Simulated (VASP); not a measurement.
# CrB2: magnetic orders

Aim: compare collinear orders of CrB2. The start is a cell from a database of measured crystal structures.

Program: VASP 6.6.1. Level of theory: PBEsol, spin-polarised, from parallel moments; plane waves and PAW (Cr_pv, B), in the first sound run; inputs show where later runs differ. Results are calculated unless marked as measured.

## 1. The structure

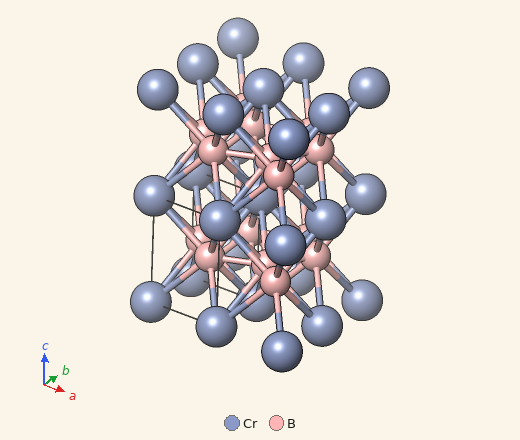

The cell as given, slightly off an axis (chromium light blue, boron pink). 2×2×2 cells are drawn. Some periodic images of atoms are drawn too.

## 2. Magnetic order, 3 atoms, start order ferro

Each run starts from other signs of the moments at the same geometry and cutoff; gentle mixing helps it keep them. Any wave vector in a name is a fraction of the reciprocal vectors of the first cell as typed.

INCAR reads:

```
SYSTEM = CrB2
PREC = Accurate
ENCUT = 390
EDIFF = 1E-06
NELM = 150
ISMEAR = -1
SIGMA = 0.05
LREAL = .FALSE.
ALGO = Normal
GGA = PS
NBANDS = 16
ISPIN = 2
MAGMOM = 2.5 0 0
LMAXMIX = 4
LORBIT = 11
LWAVE = .FALSE.
LCHARG = .TRUE.
KPAR = 4
AMIX = 0.2
BMIX = 1E-04
AMIX_MAG = 0.8
BMIX_MAG = 1E-04
```

POSCAR reads:

```
CrB2
1.0
    2.9700000000      0.0000000000      0.0000000000
   -1.4850000000      2.5720954492      0.0000000000
    0.0000000000      0.0000000000      3.0700000000
Cr B
1 2
Direct
    0.0000000000      0.0000000000      0.0000000000
    0.3333333333      0.6666666667      0.5000000000
    0.6666666667      0.3333333333      0.5000000000
```

KPOINTS reads:

```
Automatic mesh
0
Gamma
14 14 12
0 0 0
```

The projector-augmented-wave data sets are Cr_pv and B (PBE family, release 64).

Run with:

```
> mpirun -np 4 vasp_std
```

What it wrote:

```text
[banner, memory and clock lines left out]
running    4 mpi-ranks, on    1 nodes
 distrk:  each k-point on    1 cores,    4 groups
 distr:  one band on    1 cores,    1 groups

 POSCAR found type information on POSCAR CrB
 POSCAR found :  2 types and       3 ions
|                                                                             |
|               ----> ADVICE to this user running VASP <----                  |
|                                                                             |
|     You enforced a specific xc type in the INCAR file but a different       |
|     [... a line on the potential file left out ...]
|     I HOPE YOU KNOW WHAT YOU ARE DOING!                                     |
|                                                                             |

 LDA part: xc-table for (Slater+PW92), standard interpolation
 POSCAR, INCAR and KPOINTS ok, starting setup
 FFT: planning ... GRIDC
 FFT: planning ... GRID_SOFT
 FFT: planning ... GRID
 WAVECAR not read
 entering main loop
       N       E                     dE             d eps       ncg     rms          rms(c)
DAV:   1     0.963706521764E+02    0.96371E+02   -0.79991E+03 10824   0.951E+02
DAV:   2    -0.278433498472E+02   -0.12421E+03   -0.11981E+03 11664   0.289E+02
DAV:   3    -0.311551752015E+02   -0.33118E+01   -0.32637E+01 14400   0.511E+01
DAV:   4    -0.311828317043E+02   -0.27657E-01   -0.27641E-01 12640   0.457E+00
DAV:   5    -0.311833034605E+02   -0.47176E-03   -0.47175E-03 14888   0.471E-01    0.249E+01
DAV:   6    -0.253921955788E+02    0.57911E+01   -0.23208E+01 12488   0.474E+01    0.622E+00
DAV:   7    -0.254222379004E+02   -0.30042E-01   -0.69270E-01 11928   0.797E+00    0.534E+00
DAV:   8    -0.254034029643E+02    0.18835E-01   -0.33861E-02 14296   0.152E+00    0.338E+00
DAV:   9    -0.253924857183E+02    0.10917E-01   -0.41371E-02 11208   0.254E+00    0.865E-01
DAV:  10    -0.253944229109E+02   -0.19372E-02   -0.39521E-03 12600   0.676E-01    0.293E-01
DAV:  11    -0.253939399248E+02    0.48299E-03   -0.15622E-03 12560   0.304E-01    0.164E-01
DAV:  12    -0.253938900443E+02    0.49881E-04   -0.41700E-04 11272   0.256E-01    0.543E-02
DAV:  13    -0.253938870815E+02    0.29628E-05   -0.41194E-05 13384   0.557E-02    0.265E-02
DAV:  14    -0.253938850226E+02    0.20589E-05   -0.14991E-05 13520   0.307E-02    0.143E-02
DAV:  15    -0.253938856683E+02   -0.64577E-06   -0.18444E-06 10080   0.123E-02
   1 F= -.25393886E+02 E0= -.25384716E+02  d E =-.183400E-01  mag=     1.1086
```

The job ended after 25 s (4 MPI ranks of Intel Xeon Platinum 8488C (Sapphire Rapids), shared host; peak memory 0.69 GiB).

The logs omit lines about the potential files and the build; timing stands in the text.

Parts of OUTCAR (step 2):

```text
ion  position               nearest neighbor table
   1  0.000  0.000  0.000-   2 2.30   3 2.30   2 2.30   3 2.30   2 2.30   2 2.30   3 2.30   3 2.30
                             3 2.30   3 2.30   2 2.30   2 2.30
   2  0.333  0.667  0.500-   3 1.71   3 1.71   3 1.71   1 2.30   1 2.30   1 2.30   1 2.30   1 2.30
                             1 2.30
   3  0.667  0.333  0.500-   2 1.71   2 1.71   2 1.71   1 2.30   1 2.30   1 2.30   1 2.30   1 2.30
                             1 2.30

  LATTYP: Found a hexagonal cell.
 ALAT       =     2.9700000000
 C/A-ratio  =     1.0336700337

 Subroutine GETGRP returns: Found 24 space group operations
 (whereof 24 operations were pure point group operations)

The static configuration has the point symmetry D_6h.

 Found    168 irreducible k-points:

   k-points           NKPTS =    168   k-points in BZ     NKDIM =    168   number of bands    NBANDS=     16

   dimension x,y,z NGX =    20 NGY =   20 NGZ =   20
   dimension x,y,z NGXF=    40 NGYF=   40 NGZF=   40

   ENCUT  =  390.0 eV  28.66 Ry    5.35 a.u.   4.78  4.78  4.94*2*pi/ulx,y,z

   NELECT =      18.0000    total number of electrons

 k-points in reciprocal lattice and weights: Automatic mesh
   0.00000000  0.00000000  0.00000000       0.000
   0.07142857  0.00000000  0.00000000       0.003
   0.14285714 -0.00000000  0.00000000       0.003
   0.21428571 -0.00000000  0.00000000       0.003
   0.28571429 -0.00000000  0.00000000       0.003
   0.35714286 -0.00000000  0.00000000       0.003
   0.42857143 -0.00000000  0.00000000       0.003
   0.50000000 -0.00000000  0.00000000       0.001
   0.07142857  0.07142857  0.00000000       0.003
[...]
0.28571429  0.28571429  0.50000000       0.003
   0.35714286  0.28571429  0.50000000       0.003

 average (electrostatic) potential at core
       1 -66.5397       2 -22.7087       3 -22.7087

 E-fermi :  10.2584

 spin component 1
 k-point     1 :       0.0000    0.0000    0.0000
  band No.  band energies     occupation
    ...
      6       6.4308      1.00000
      7       6.5997      1.00000
      8       7.4695      1.00000
      9       9.7794      0.99993
     10       9.7794      0.99993
     11      12.3685      0.00000
     12      12.3685      0.00000
     13      15.4862      0.00000
     14      15.4862      0.00000
     15      16.6172      0.00000
    ...

 k-point     2 :       0.0714    0.0000    0.0000
  band No.  band energies     occupation
    ...
      6       6.4378      1.00000
      7       6.6352      1.00000
      8       7.3184      1.00000
      9       9.7602      0.99995
     10      10.0377      0.98805
     11      11.9638      0.00000
     12      12.0032      0.00000
     13      15.8483      0.00000
     14      16.0883      0.00000
     15      16.6175      0.00000
    ...

 k-point     3 :       0.1429   -0.0000    0.0000
  band No.  band energies     occupation
    ...
      5       5.5522      1.00000
      6       6.4485      1.00000
      7       6.7251      1.00000
      8       7.0052      1.00000
      9       9.7071      0.99998
     10      10.6606      0.00032
     11      11.2322      0.00000
     12      11.3536      0.00000
     13      16.4019      0.00000
     14      16.6201      0.00000
    ...

 k-point     4 :       0.2143   -0.0000    0.0000
  band No.  band energies     occupation
    ...
      5       4.5961      1.00000
      6       6.4377      1.00000
      7       6.6946      1.00000
      8       6.7983      1.00000
      9       9.6313      1.00000
     10      10.6635      0.00030
     11      10.8095      0.00002
     12      11.4454      0.00000
     13      16.6119      0.00000
     14      16.7911      0.00000
    ...

 k-point     5 :       0.2857   -0.0000    0.0000
  band No.  band energies     occupation
    ...
      5       3.4594      1.00000
      6       6.3880      1.00000
      7       6.4497      1.00000
      8       6.7779      1.00000
      9       9.5486      1.00000
     10      10.4329      0.02962
     11      10.4673      0.01509
     12      12.2594      0.00000
     13      16.6146      0.00000
     14      17.0395      0.00000
    ...

 k-point     6 :       0.3571   -0.0000    0.0000
  band No.  band energies     occupation
    ...
      5       2.2486      1.00000
      6       6.2834      1.00000
      7       6.3098      1.00000
      8       6.6669      1.00000
      9       9.4752      1.00000
     10      10.3062      0.27777
     11      10.5000      0.00790
     12      12.9799      0.00000
     13      16.5075      0.00000
     14      16.6150      0.00000
    ...

  Total       -1.4973463     -1.4973463     -2.2803796      0.0000000      0.0000000     -0.0000000
  in kB     -102.2941842   -102.2941842   -155.7886544      0.0000000      0.0000000     -0.0000000
  external PRESSURE =    -120.1256743 kB  Pullay stress =       0.0000000 kB

  energy-cutoff  :      390.00
  volume of cell :       23.45
      direct lattice vectors                 reciprocal lattice vectors
     2.970000000  0.000000000  0.000000000     0.336700337  0.194394030  0.000000000
    -1.485000000  2.572095449  0.000000000     0.000000000  0.388788060  0.000000000
     0.000000000  0.000000000  3.070000000     0.000000000  0.000000000  0.325732899

 POSITION                                       TOTAL-FORCE (eV/Angst)
 -----------------------------------------------------------------------------------
      0.00000      0.00000      0.00000         0.000000      0.000000      0.000000
     -0.00000      1.71473      1.53500         0.000000     -0.000000      0.000000
      1.48500      0.85737      1.53500        -0.000000      0.000000      0.000000
 -----------------------------------------------------------------------------------
    total drift:                               -0.000000      0.000000      0.000000

  FREE ENERGIE OF THE ION-ELECTRON SYSTEM (eV)
  ---------------------------------------------------
  free  energy   TOTEN  =       -25.3938856683 eV

  energy  without entropy=      -25.3755456473  energy(sigma->0) =      -25.38471566

 total charge
# of ion       s       p       d       tot
------------------------------------------
    1        0.272   6.349   4.362  10.983
    2        0.683   1.333   0.000   2.016
    3        0.683   1.333   0.000   2.016
--------------------------------------------------
tot          1.638   9.015   4.362  15.015

 magnetization (x)
# of ion       s       p       d       tot
------------------------------------------
    1        0.005   0.008   1.108   1.121
    2       -0.004  -0.014   0.000  -0.018
    3       -0.004  -0.014   0.000  -0.018
--------------------------------------------------
tot         -0.003  -0.019   1.108   1.086

[... 6 further parts left out ...]
```

The cell holds one magnetic atom, so no antiferromagnetic order fits into it. LASPH is off, so gradient terms of the non-spherical density inside the spheres are left out; for open d or f shells this can shift gaps and moments. The PAW data sets were made with PBE, which is usual practice but a small mismatch for other functionals.

This step gave:

```yaml
electronic_cycles: 15
electrons: 18
free_energy_toten: -25.39 eV
energy_at_zero_smearing: -25.38 eV
fermi_energy: 10.26 eV
moment_of_the_cell_from_the_last_line_of_the_log: 1.11 μB
metallic: yes
```

Spin moment in the PAW sphere by atom:

```tsv
atom	spin moment in the PAW sphere (μB)
Cr1	1.12
B2	-0.02
B3	-0.02
```

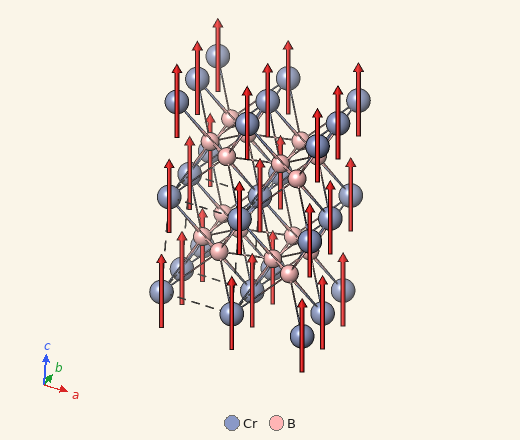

Spin moment in the PAW sphere as arrows, the longest 1.12 μB. Up and down stand for the sign. Arrows give size and sign along the axis of quantisation, drawn up and down the page. 2×2×2 cells are drawn. Some periodic images of atoms are drawn too.

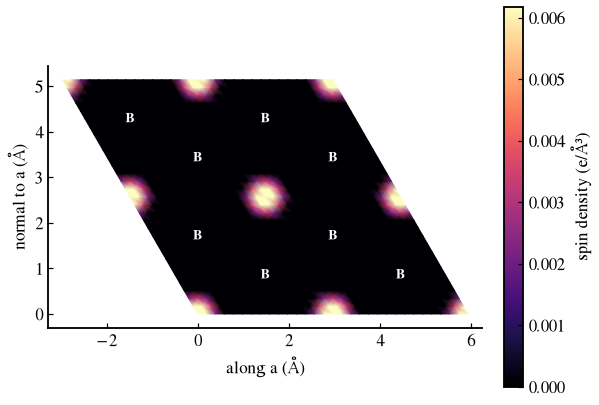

Spin density in the ab plane at fractional z = 0.500, with atoms of B within 0.2 Å of it.

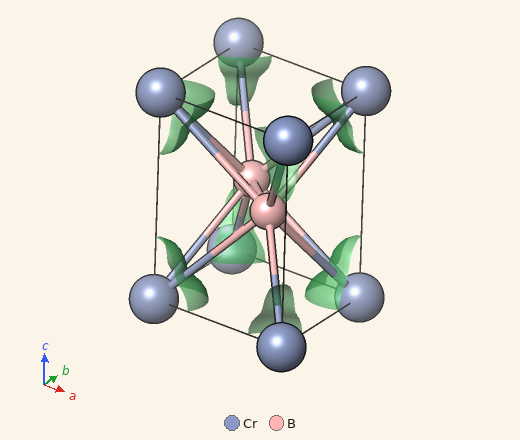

Surface of spin density = 0.17 e/Å³, which holds about 70 % of the integral of its size.

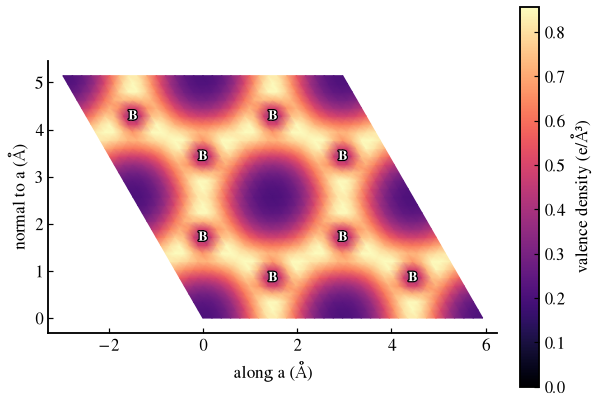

Valence density in the ab plane at fractional z = 0.500, with atoms of B within 0.2 Å of it. It is the smooth field of the valence electrons, not physical close to the nuclei.

The largest moment at the end is 1.12 μB, and the moments of the cell sum to 1.11 μB.

(Part 1 of 3 ends here.)

[Lines on the potential files, build, host, timing and source positions are cut from VASP's logs without a mark.]

[Logs are printed without paths, hosts, clocks, repeated set-up lines and the standing remarks that a program may print on its own settings, such as how far it seeks lower states.]

[Hosts, paths, dates, database ids (printed as entryN), source tags and the programs' standing remarks are cut or masked in the printed files.]

[Runs that stopped without an error message from VASP are left out.]

[In band tables of VASP the shares of atoms and orbitals are scaled to a sum of 1 inside the atoms' spheres.]
